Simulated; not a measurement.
# AlGe (quartet): correlated methods under varied settings at distance Ge1–Al2 = 2.169 Å

Aim: run AlGe (quartet) at one geometry under a spread of methods and options, and see what each costs and gives.

The runs use an electronic-structure code, Gaussian basis; the settings change from run to run.

15 further runs of the same task are left out: 13 that didn't finish, 2 set aside as unsound or not needed.

**1. The system**

The geometry derives from a PBE0/def2-TZVP stationary point (not a proven minimum). One bond is set to the value named and the two fragments are kept rigid. No spin-orbit coupling is included. The filled d shell of Ge may be among the frozen orbitals whatever the setting's name suggests; the logs give the count.

2 atoms, charge 0, spin multiplicity 4.

Atoms are counted from 1 here; the program's logs count them from 0.

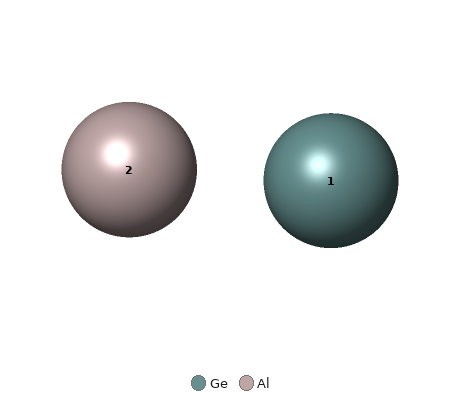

The structure; germanium teal, aluminium light grey; atoms are numbered from 1 in the order of the file.

**2. CASCI(3,4)/STO-3G**

File in.yaml:

```yaml
crystal:
  periodic: [false, false, false]
  atoms:
    - {symbol: Ge, position_ang: [0.000000, 0.000000, 0.000000]}
    - {symbol: Al, position_ang: [0.000000, 0.000000, 2.169000]}
basis:
  gaussian: {orbitals: STO-3G}
magnetization: {spin_polarized: false, initial_magnetization: 3}
correlation: {active_space: {window: {electrons: 3, orbitals: 4}, fixed_orbitals: true, states: [{multiplicity: 4, weights: [1, 0.5, 0.5, 0.5]}], root: 0}}
output: {forces: true}
```

Run with:

```sh
dft run in.yaml --threads 1 --pin off --events-out ev --progress --plain --max-ram 2393MiB
```

Output:

```text
Functional definition: HF
  name "HF"
  cite "Fock, Z. Phys. 61, 126 (1930) doi:10.1007/BF01340294"
  parent pbe
  exchange = exact_x
  correlation = 0
360 factors; integrals over basis functions are off by at most 3.4e-8 eV
mean field evaluation 1: about -62330.3886 eV, gradient 8.9e0 eV
mean field evaluation 2: about -62330.3920 eV, gradient 8.9e0 eV
mean field evaluation 4: about -62331.2217 eV, gradient 1.0e0 eV
mean field evaluation 8: about -62331.3065 eV, gradient 3.6e-4 eV
mean field evaluation 16: about -62331.2848 eV, gradient 6.2e-1 eV
mean field -62331.30648516 eV, -2290.6332636528 hartree, gradient 2.2e-6 eV, S^2 3.750000; 1 other end points of the search recorded, 0 dependent functions left out
reference -62331.30648516 eV, -2290.6332636528 hartree; 24, 21 occupied and 3, 6 virtual orbitals, 360 factors
state -62331.30648516 eV, -2290.6332636528 hartree
state -62325.04837988 eV, -2290.4032825255 hartree
state -62324.41082338 eV, -2290.3798527562 hartree
state -62323.72703145 eV, -2290.3547238663 hartree
the calculation of the forces begins
WARN: the results are in doubt because the space or a class takes a part of the degenerate orbitals at 10.2722 eV
Total energy: -62331.30648516 eV, -2290.6332636528 hartree
Atom 0 at     0.000000     0.000000     0.000000 Å, force     0.000000    -0.000000    -2.493450 eV/Å
Atom 1 at     0.000000     0.000000     2.169000 Å, force    -0.000000     0.000000     2.493450 eV/Å
Dipole moment:    -0.000000    -0.000000     0.557200 e Å
In doubt: the space or a class takes a part of the degenerate orbitals at 10.2722 eV
```

Wall time 0.42 s (1 thread of Arm Neoverse V1, shared host).

From the report: 2 determinants; active occupations (of the averaged states) 0.80, 0.80, 0.80, 0.60. With so small a space the active step adds no correlation: the energy is the mean field's. The program marks this result as in doubt; its last lines say why.

**3. HF/cc-pVDZ**

File in.yaml:

```yaml
crystal:
  periodic: [false, false, false]
  atoms:
    - {symbol: Ge, position_ang: [0.000000, 0.000000, 0.000000]}
    - {symbol: Al, position_ang: [0.000000, 0.000000, 2.169000]}
basis:
  gaussian: {orbitals: cc-pVDZ}
magnetization: {spin_polarized: true, initial_magnetization: 3}
hamiltonian: {xc: hf}
scf: {lower_state_search: off}
output: {forces: true, orbitals: {seedname: orbitals}}
```

Launched as before.

Output:

```text
Functional definition: HF
  name "HF"
  cite "Fock, Z. Phys. 61, 126 (1930) doi:10.1007/BF01340294"
  parent pbe
  exchange = exact_x
  correlation = 0
these checks for a lower state are left out or cut short: stability, starts, cluster_reference, orbital_swaps, neighbouring_geometries, increment
511 factors; integrals over basis functions are off by at most 9.3e-4 eV
mean field evaluation 1: about -63053.7845 eV, gradient 4.6e0 eV
mean field evaluation 2: about -63053.8282 eV, gradient 4.7e0 eV
mean field evaluation 4: about -63054.1503 eV, gradient 7.5e-1 eV
mean field evaluation 8: about -63054.1642 eV, gradient 4.8e-3 eV
mean field -63054.16423866 eV, -2317.1977961231 hartree, gradient 2.3e-6 eV, S^2 3.765132; 0 other end points of the search recorded, 0 dependent functions left out
the calculation of the forces begins
reference -63054.16423866 eV, -2317.1977961231 hartree; 24, 21 occupied and 21, 24 virtual orbitals, 511 factors
Total energy: -63054.16423866 eV, -2317.1977961231 hartree
Atom 0 at     0.000000     0.000000     0.000000 Å, force     0.000000    -0.000000    -4.403017 eV/Å
Atom 1 at     0.000000     0.000000     2.169000 Å, force    -0.000000     0.000000     4.403017 eV/Å
Dipole moment:    -0.000000     0.000000     0.234330 e Å
Checks for a lower state left out: stability, starts, cluster_reference, orbital_swaps, neighbouring_geometries, increment
```

It took 0.78 s on 1 thread of Arm Neoverse V1, shared host.

From the report: ⟨S²⟩ of the determinant 3.765 (pure quartet: 3.75).

**4. HF/6-31G**

File in.yaml:

```yaml
crystal:
  periodic: [false, false, false]
  atoms:
    - {symbol: Ge, position_ang: [0.000000, 0.000000, 0.000000]}
    - {symbol: Al, position_ang: [0.000000, 0.000000, 2.169000]}
basis:
  gaussian: {orbitals: 6-31G, point_charges: [{charge: 0.50, position_ang: [2.516, 0.984, 0.956]}]}
magnetization: {spin_polarized: true, initial_magnetization: 3}
hamiltonian: {xc: hf}
output: {orbitals: {seedname: orbitals}}
```

The command is unchanged.

Output:

```text
Functional definition: HF
  name "HF"
  cite "Fock, Z. Phys. 61, 126 (1930) doi:10.1007/BF01340294"
  parent pbe
  exchange = exact_x
  correlation = 0
388 factors; integrals over basis functions are off by at most 2.2e-4 eV
mean field evaluation 1: about -63044.6573 eV, gradient 4.8e0 eV
mean field evaluation 2: about -63044.6690 eV, gradient 4.9e0 eV
mean field evaluation 4: about -63045.0019 eV, gradient 1.1e0 eV
mean field evaluation 8: about -63045.0214 eV, gradient 1.7e-2 eV
mean field evaluation 16: about -63044.5739 eV, gradient 2.0e0 eV
mean field evaluation 32: about -63040.6459 eV, gradient 9.7e0 eV
mean field evaluation 64: about -63043.9322 eV, gradient 4.8e0 eV
mean field -63045.02137094 eV, -2316.8618019319 hartree, gradient 1.6e-5 eV, S^2 3.773780; 1 other end points of the search recorded, 0 dependent functions left out
reference -63045.02137094 eV, -2316.8618019319 hartree; 24, 21 occupied and 18, 21 virtual orbitals, 388 factors
Total energy: -63045.02137094 eV, -2316.8618019319 hartree
```

It took 0.96 s on 1 thread of Arm Neoverse V1, shared host.

From the report: ⟨S²⟩ of the determinant 3.774 (pure quartet: 3.75).

**5. MP2 on ROHF/6-31G***

File in.yaml:

```yaml
crystal:
  periodic: [false, false, false]
  atoms:
    - {symbol: Ge, position_ang: [0.000000, 0.000000, 0.000000]}
    - {symbol: Al, position_ang: [0.000000, 0.000000, 2.169000]}
basis:
  gaussian: {orbitals: "6-31G*"}
magnetization: {spin_polarized: false, initial_magnetization: 3}
correlation: {method: mp2, electrons: outside_noble_gas}
```

Launched as before.

Output:

```text
Functional definition: HF
  name "HF"
  cite "Fock, Z. Phys. 61, 126 (1930) doi:10.1007/BF01340294"
  parent pbe
  exchange = exact_x
  correlation = 0
475 factors; integrals over basis functions are off by at most 7.5e-4 eV
mean field evaluation 1: about -63046.4363 eV, gradient 4.6e0 eV
mean field evaluation 2: about -63046.4578 eV, gradient 4.7e0 eV
mean field evaluation 4: about -63046.7257 eV, gradient 9.8e-1 eV
mean field evaluation 8: about -63046.7386 eV, gradient 4.4e-2 eV
mean field evaluation 16: about -63046.6724 eV, gradient 6.3e-1 eV
mean field -63046.73871522 eV, -2316.9249131701 hartree, gradient 8.8e-6 eV, S^2 3.750000; 2 other end points of the search recorded, 0 dependent functions left out
mean field evaluation 32: about -63046.8258 eV, gradient 3.6e-1 eV
19 core orbitals not correlated: weight in the atoms' cores, before any rotation towards them, 1.000 or more for the frozen orbitals, at most 0.000 for the correlated occupied ones
reference -63046.73871522 eV, -2316.9249131701 hartree; 5, 2 occupied and 30, 33 virtual orbitals, 475 factors
second order -2.65305956 eV of doubles, -0.04052678 eV of singles
Total energy: -63049.43230156 eV, -2317.0239006420 hartree
```

Wall time 1.8 s (1 thread of Arm Neoverse V1, shared host).

**6. NEVPT2(7,7)/cc-pVDZ**

File in.yaml:

```yaml
crystal:
  periodic: [false, false, false]
  atoms:
    - {symbol: Ge, position_ang: [0.000000, 0.000000, 0.000000]}
    - {symbol: Al, position_ang: [0.000000, 0.000000, 2.169000]}
basis:
  gaussian: {orbitals: cc-pVDZ}
magnetization: {spin_polarized: false, initial_magnetization: 3}
correlation: {method: sc_nevpt2, electrons: outside_noble_gas, active_space: {window: {electrons: 7, orbitals: 7}}}
scf: {lower_state_search: light}
```

The command is unchanged.

Output:

```text
Functional definition: HF
  name "HF"
  cite "Fock, Z. Phys. 61, 126 (1930) doi:10.1007/BF01340294"
  parent pbe
  exchange = exact_x
  correlation = 0
511 factors; integrals over basis functions are off by at most 9.3e-4 eV
mean field evaluation 1: about -63053.7832 eV, gradient 4.2e0 eV
mean field evaluation 2: about -63053.8228 eV, gradient 4.4e0 eV
mean field evaluation 4: about -63054.0679 eV, gradient 6.6e-1 eV
mean field evaluation 8: about -63054.0769 eV, gradient 1.8e-2 eV
mean field evaluation 16: about -63054.0126 eV, gradient 6.3e-1 eV
mean field -63054.07685831 eV, -2317.1945849547 hartree, gradient 2.5e-6 eV, S^2 3.750000; 2 other end points of the search recorded, 0 dependent functions left out
reference -63054.07685831 eV, -2317.1945849547 hartree; 24, 21 occupied and 21, 24 virtual orbitals, 511 factors
state -63055.02600431 eV, -2317.2294654268 hartree
state -63055.02600431 eV, -2317.2294654268 hartree; corrected -63056.96279081 eV, -2317.3006410177 hartree
Total energy: -63056.96279081 eV, -2317.3006410177 hartree
```

Run time: 2.1 s. Hardware: 1 thread of Arm Neoverse V1, shared host.

From the report: 112 determinants; active occupations 1.99, 1.91, 1.02, 0.99, 0.99, 0.05, 0.05.

**7. CCSD/cc-pVDZ**

File in.yaml:

```yaml
crystal:
  periodic: [false, false, false]
  atoms:
    - {symbol: Ge, position_ang: [0.000000, 0.000000, 0.000000]}
    - {symbol: Al, position_ang: [0.000000, 0.000000, 2.169000]}
basis:
  gaussian: {orbitals: cc-pVDZ}
magnetization: {spin_polarized: false, initial_magnetization: 3}
hamiltonian: {xc: {name: B3LYP}}
correlation: {method: ccsd, electrons: valence}
scf: {lower_state_search: off}
output: {forces: true}
```

Launched as before.

Output:

```text
Functional definition: B3LYP
  name "B3LYP"
  cite "Stephens, Devlin, Chabalowski & Frisch, J. Phys. Chem. 98, 11623 (1994) doi:10.1021/j100096a001"
  cite "Becke, Phys. Rev. A 38, 3098 (1988) doi:10.1103/PhysRevA.38.3098"
  cite "Lee, Yang & Parr, Phys. Rev. B 37, 785 (1988) doi:10.1103/PhysRevB.37.785"
  cite "Vosko, Wilk & Nusair, Can. J. Phys. 58, 1200 (1980) doi:10.1139/p80-159"
  parameter a0 = 0.2
  parameter ax = 0.72
  parameter ac = 0.81
  exchange = (1 - a0 - ax)*slater_x + ax*b88_x + a0*exact_x
  correlation = (1 - ac)*vwn_rpa_c + ac*lyp_c
these checks for a lower state are left out or cut short: starts, cluster_reference, orbital_swaps, neighbouring_geometries, increment
511 factors; integrals over basis functions are off by at most 9.3e-4 eV
mean field evaluation 1: about -63113.3579 eV, gradient 5.6e0 eV
mean field evaluation 2: about -63113.3715 eV, gradient 5.6e0 eV
mean field evaluation 4: about -63113.6093 eV, gradient 1.9e0 eV
mean field evaluation 8: about -63113.6401 eV, gradient 1.9e-2 eV
mean field evaluation 16: about -63113.6401 eV, gradient 5.5e-6 eV
mean field -63113.64013393 eV, -2319.3834949600 hartree, gradient 5.4e-6 eV, S^2 3.750000; 0 other end points of the search recorded, 0 dependent functions left out
14 core orbitals not correlated: weight in the atoms' cores, before any rotation towards them, 1.000 or more for the frozen orbitals, at most 0.000 for the correlated occupied ones
reference -63053.73454019 eV, -2317.1820049956 hartree; 10, 7 occupied and 21, 24 virtual orbitals, 511 factors
second order -3.37024741 eV of doubles, -0.28177266 eV of singles
cycle   1  -3.91801588 eV  change   -2.7e-1 eV  update   7.1e-2
cycle   2  -4.08999353 eV  change   -1.7e-1 eV  update   2.5e-2
cycle   3  -4.11320860 eV  change   -2.3e-2 eV  update   1.1e-2
cycle   4  -4.11545437 eV  change   -2.2e-3 eV  update   4.2e-3
cycle   5  -4.11657915 eV  change   -1.1e-3 eV  update   1.8e-3
cycle   6  -4.11610819 eV  change    4.7e-4 eV  update   8.8e-4
cycle   7  -4.11654766 eV  change   -4.4e-4 eV  update   4.1e-4
cycle   8  -4.11661380 eV  change   -6.6e-5 eV  update   1.5e-4
cycle   9  -4.11660760 eV  change    6.2e-6 eV  update   5.3e-5
cycle  10  -4.11661942 eV  change   -1.2e-5 eV  update   1.7e-5
cycle  11  -4.11661978 eV  change   -3.6e-7 eV  update   5.3e-6
cycle  12  -4.11662117 eV  change   -1.4e-6 eV  update   1.6e-6
cycle  13  -4.11662006 eV  change    1.1e-6 eV  update   5.3e-7
the calculation of the forces begins
Total energy: -63057.85116025 eV, -2317.3332879924 hartree
Atom 0 at     0.000000     0.000000     0.000000 Å, force     0.000000    -0.000000    -4.389121 eV/Å
Atom 1 at     0.000000     0.000000     2.169000 Å, force    -0.000000    -0.000000     4.389121 eV/Å
Dipole moment:     0.000000    -0.000000     0.142665 e Å
Checks for a lower state left out: starts, cluster_reference, orbital_swaps, neighbouring_geometries, increment
```

It took 5.5 s on 1 thread of Arm Neoverse V1, shared host.

From the report: correlation -4.1166 eV; T1 0.015; largest double amplitude 0.08. The orbitals are Kohn-Sham ones, so correlation energy and T1 don't compare with those on Hartree-Fock orbitals.

**8. CCSD(T) on UHF/cc-pVDZ**

File in.yaml:

```yaml
crystal:
  periodic: [false, false, false]
  atoms:
    - {symbol: Ge, position_ang: [0.000000, 0.000000, 0.000000]}
    - {symbol: Al, position_ang: [0.000000, 0.000000, 2.169000]}
basis:
  gaussian: {orbitals: cc-pVDZ}
magnetization: {spin_polarized: true, initial_magnetization: 3}
correlation: {method: ccsd_t, electrons: outside_noble_gas, diis_vectors: 4}
output: {forces: true}
```

Launched as before.

Output:

```text
Functional definition: HF
  name "HF"
  cite "Fock, Z. Phys. 61, 126 (1930) doi:10.1007/BF01340294"
  parent pbe
  exchange = exact_x
  correlation = 0
511 factors; integrals over basis functions are off by at most 9.3e-4 eV
mean field evaluation 1: about -63053.7845 eV, gradient 4.6e0 eV
mean field evaluation 2: about -63053.8282 eV, gradient 4.7e0 eV
mean field evaluation 4: about -63054.1503 eV, gradient 7.5e-1 eV
mean field evaluation 8: about -63054.1642 eV, gradient 4.8e-3 eV
mean field evaluation 16: about -63054.1049 eV, gradient 2.2e-1 eV
mean field evaluation 32: about -63053.8755 eV, gradient 2.0e0 eV
mean field evaluation 64: about -63051.8511 eV, gradient 1.9e-1 eV
mean field evaluation 96: about -63051.8172 eV, gradient 3.8e-1 eV
mean field -63054.16423866 eV, -2317.1977961231 hartree, gradient 2.3e-6 eV, S^2 3.765132; 4 other end points of the search recorded, 0 dependent functions left out
19 core orbitals not correlated: weight in the atoms' cores, before any rotation towards them, 1.000 or more for the frozen orbitals, at most 0.000 for the correlated occupied ones
reference -63054.16423866 eV, -2317.1977961231 hartree; 5, 2 occupied and 21, 24 virtual orbitals, 511 factors
second order -2.58453099 eV of doubles, -0.00000000 eV of singles
cycle   1  -3.06953054 eV  change   -4.8e-1 eV  update   7.6e-2
cycle   2  -3.27377328 eV  change   -2.0e-1 eV  update   3.3e-2
cycle   3  -3.29193727 eV  change   -1.8e-2 eV  update   1.1e-2
cycle   4  -3.29228323 eV  change   -3.5e-4 eV  update   4.2e-3
cycle   5  -3.29251585 eV  change   -2.3e-4 eV  update   1.9e-3
cycle   6  -3.29233676 eV  change    1.8e-4 eV  update   8.4e-4
cycle   7  -3.29249101 eV  change   -1.5e-4 eV  update   4.5e-4
cycle   8  -3.29244666 eV  change    4.4e-5 eV  update   1.8e-4
cycle   9  -3.29235245 eV  change    9.4e-5 eV  update   7.1e-5
cycle  10  -3.29231445 eV  change    3.8e-5 eV  update   2.2e-5
cycle  11  -3.29231180 eV  change    2.7e-6 eV  update   7.1e-6
cycle  12  -3.29231341 eV  change   -1.6e-6 eV  update   3.4e-6
cycle  13  -3.29231392 eV  change   -5.1e-7 eV  update   1.1e-6
cycle  14  -3.29231340 eV  change    5.2e-7 eV  update   4.4e-7
perturbative correction -0.14145097 eV, -0.0051982272 hartree
the calculation of the forces begins
Total energy: -63057.59800303 eV, -2317.3239846362 hartree
Atom 0 at     0.000000     0.000000     0.000000 Å, force     0.000000     0.000000    -4.497053 eV/Å
Atom 1 at     0.000000     0.000000     2.169000 Å, force     0.000000     0.000000     4.497053 eV/Å
Dipole moment:    -0.000000    -0.000000     0.122047 e Å
```

Wall time 4 s (1 thread of Arm Neoverse V1, shared host).

From the report: ⟨S²⟩ of the determinant 3.765 (pure quartet: 3.75); correlation -3.4338 eV; T1 0.024; largest double amplitude 0.09.

**9. MP2 on UHF/STO-3G**

File in.yaml:

```yaml
crystal:
  periodic: [false, false, false]
  atoms:
    - {symbol: Ge, position_ang: [0.000000, 0.000000, 0.000000]}
    - {symbol: Al, position_ang: [0.000000, 0.000000, 2.169000]}
basis:
  gaussian: {orbitals: STO-3G, fitting: {mean_field: def2-universal-jkfit}}
magnetization: {spin_polarized: true, initial_magnetization: 3}
correlation: {method: mp2, electrons: outside_noble_gas}
output: {forces: true}
```

Same command.

Output:

```text
Functional definition: HF
  name "HF"
  cite "Fock, Z. Phys. 61, 126 (1930) doi:10.1007/BF01340294"
  parent pbe
  exchange = exact_x
  correlation = 0
394 factors; integrals over basis functions are off by at most 1.6e-2 eV
mean field evaluation 1: about -62330.1734 eV, gradient 9.4e0 eV
mean field evaluation 2: about -62331.1963 eV, gradient 3.3e0 eV
mean field evaluation 4: about -62331.3599 eV, gradient 5.2e-1 eV
mean field evaluation 8: about -62331.3875 eV, gradient 1.4e-6 eV
mean field evaluation 16: about -62331.3184 eV, gradient 1.1e0 eV
mean field -62331.38747004 eV, -2290.6362397921 hartree, gradient 1.4e-6 eV, S^2 3.758777; 1 other end points of the search recorded, 0 dependent functions left out
19 core orbitals not correlated, not the lowest: weight in the atoms' cores, before any rotation towards them, 0.717 or more for the frozen orbitals, at most 0.268 for the correlated occupied ones
reference -62331.38747004 eV, -2290.6362397921 hartree; 5, 2 occupied and 3, 6 virtual orbitals, 394 factors
second order -0.82866319 eV of doubles, -0.00000000 eV of singles
the calculation of the forces begins
Total energy: -62332.21613324 eV, -2290.6666926028 hartree
Atom 0 at     0.000000     0.000000     0.000000 Å, force    -0.000000    -0.000000    -2.139729 eV/Å
Atom 1 at     0.000000     0.000000     2.169000 Å, force     0.000000     0.000000     2.139729 eV/Å
Dipole moment:    -0.000000    -0.000000     0.611011 e Å
```

It took 0.45 s on 1 thread of Arm Neoverse V1, shared host.

From the report: ⟨S²⟩ of the determinant 3.759 (pure quartet: 3.75).

**10. CASSCF(3,10)/cc-pVDZ**

File in.yaml:

```yaml
crystal:
  periodic: [false, false, false]
  atoms:
    - {symbol: Ge, position_ang: [0.000000, 0.000000, 0.000000]}
    - {symbol: Al, position_ang: [0.000000, 0.000000, 2.169000]}
basis:
  gaussian: {orbitals: cc-pVDZ}
magnetization: {spin_polarized: false, initial_magnetization: 3}
correlation: {active_space: {window: {electrons: 3, orbitals: 10}}}
scf: {lower_state_search: off}
```

Same command.

Output:

```text
Functional definition: HF
  name "HF"
  cite "Fock, Z. Phys. 61, 126 (1930) doi:10.1007/BF01340294"
  parent pbe
  exchange = exact_x
  correlation = 0
these checks for a lower state are left out or cut short: stability, starts, cluster_reference, orbital_swaps, neighbouring_geometries, increment
511 factors; integrals over basis functions are off by at most 9.3e-4 eV
mean field evaluation 1: about -63053.7832 eV, gradient 4.2e0 eV
mean field evaluation 2: about -63053.8228 eV, gradient 4.4e0 eV
mean field evaluation 4: about -63054.0679 eV, gradient 6.6e-1 eV
mean field evaluation 8: about -63054.0769 eV, gradient 1.8e-2 eV
mean field -63054.07685831 eV, -2317.1945849547 hartree, gradient 2.5e-6 eV, S^2 3.750000; 0 other end points of the search recorded, 0 dependent functions left out
reference -63054.07685831 eV, -2317.1945849547 hartree; 24, 21 occupied and 21, 24 virtual orbitals, 511 factors
state -63054.43938370 eV, -2317.2079075170 hartree
Total energy: -63054.43938370 eV, -2317.2079075170 hartree
Checks for a lower state left out: stability, starts, cluster_reference, orbital_swaps, neighbouring_geometries, increment
```

Run time: 3.1 s. Hardware: 1 thread of Arm Neoverse V1, shared host.

From the report: 120 determinants; active occupations 0.99, 0.99, 0.99, 0.01, 0.01, 0.01, 0.00, 0.00, 0.00, 0.00.

**11. The runs in one table**

Where basis and cores are those of an earlier FCI/cc-pVDZ run (-63057.6349 eV), and the state is the same kind, the miss against it is given. † marks a result that the program doubts.

| level | correlated | functions | energy (eV) | from FCI (meV) | time |
| --- | --- | --- | --- | --- | --- |
| CASCI(3,4)/STO-3G (lowest root of an average) † |  | 27 | -62331.3065 |  | 0.42 s |
| HF/cc-pVDZ |  | 45 | -63054.1642 | 3470.7 | 0.78 s |
| HF/6-31G (beside a point charge) |  | 42 | -63045.0214 |  | 0.96 s |
| MP2 on ROHF/6-31G* | outside noble gas | 54 | -63049.4323 |  | 1.8 s |
| NEVPT2(7,7)/cc-pVDZ | outside noble gas | 45 | -63056.9628 | 672.1 | 2.1 s |
| CCSD/cc-pVDZ (on B3LYP orbitals) | valence | 45 | -63057.8512 |  | 5.5 s |
| CCSD(T) on UHF/cc-pVDZ | outside noble gas | 45 | -63057.5980 | 36.9 | 4 s |
| MP2 on UHF/STO-3G | outside noble gas | 27 | -62332.2161 |  | 0.45 s |
| CASSCF(3,10)/cc-pVDZ |  | 45 | -63054.4394 | 3195.6 | 3.1 s |

**12. Outcome**

| quantity | value |
| --- | --- |
| runs | 9 |
| quickest | CASCI(3,4)/STO-3G (lowest root of an average) †, 0.42 s |
| slowest | CCSD/cc-pVDZ (on B3LYP orbitals), 5.5 s |

In words: Total energies in different bases, with other cores or another treatment of relativity can't be set against each other. CCSD/cc-pVDZ (on B3LYP orbitals) took 13 times as long as CASCI(3,4)/STO-3G (lowest root of an average) †; the jobs differ in more than the method. Among the correlated runs with a miss given, it spans +37 to +672 meV. Hartree-Fock, CASSCF and CASCI lack dynamic correlation by design.
